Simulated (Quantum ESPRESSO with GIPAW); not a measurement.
# LiTaO₃: what parts the ¹⁷O shieldings of O(1) and O(2)

LiTaO₃, orthorhombic, space group Pnma (No. 62). GIPAW with PBEsol, as programmed for Quantum ESPRESSO, gave the shielding tensors, after the atoms had been relaxed in the given cell. The method adds up four parts: the currents of the core electrons, of the valence electrons as smooth waves, and two corrections for what these waves miss close to the nucleus, one diamagnetic and one paramagnetic.

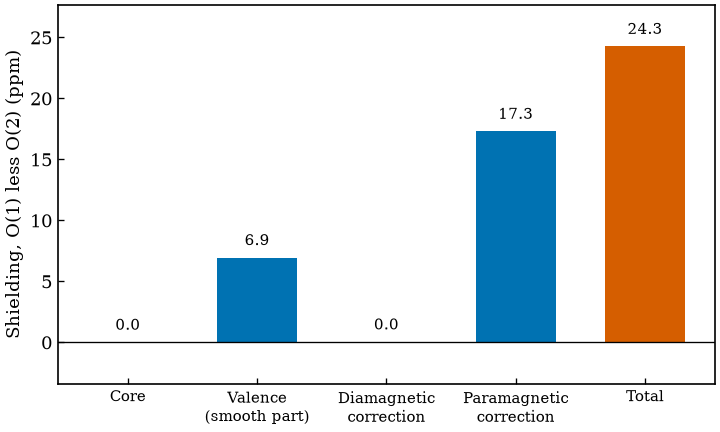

| site | neighbours | core | valence | diamagnetic corr. | paramagnetic corr. | shielding (ppm) |
| --- | --- | --- | --- | --- | --- | --- |
| O(2) | two Ta and two Li at 1.91 to 2.52 Å | 270.5 | −61.6 | 17.6 | −423.0 | −196.5 |
| O(1) | two Ta and two Li at 1.96 to 2.05 Å | 270.5 | −54.6 | 17.6 | −405.7 | −172.2 |

O(1) is shielded by 24.3 ppm more than O(2). Most of this, 17.3 ppm, comes from the paramagnetic correction. The core part is that of the free atom and so the same on both. Paramagnetic currents need empty states that the field can mix in, so they answer to bonding far more than diamagnetic ones do. Spin–orbit coupling, which Ta would call for, is left out. The structure is taken as given: this run doesn't tell whether it is the form that the compound takes at room conditions.

Values given without a source come from calculations.

Measured cost of this study's runs, whether or not they are used above (PBEsol, LiTaO3, 20 atoms, k-mesh 4×3×5, cutoff 55 Ry), all on 4 MPI ranks of Arm Neoverse N1, shared host:

| program | run | wall time |
| --- | --- | --- |
| Quantum ESPRESSO's pw.x | SCF | 16 min |
| Quantum ESPRESSO's gipaw.x | NMR shieldings | 84 min |

Each time is that of one step. Some steps read the files of earlier runs, which need not all be listed here.

[This study's Quantum ESPRESSO runs used a patched development version (8.0dev).]
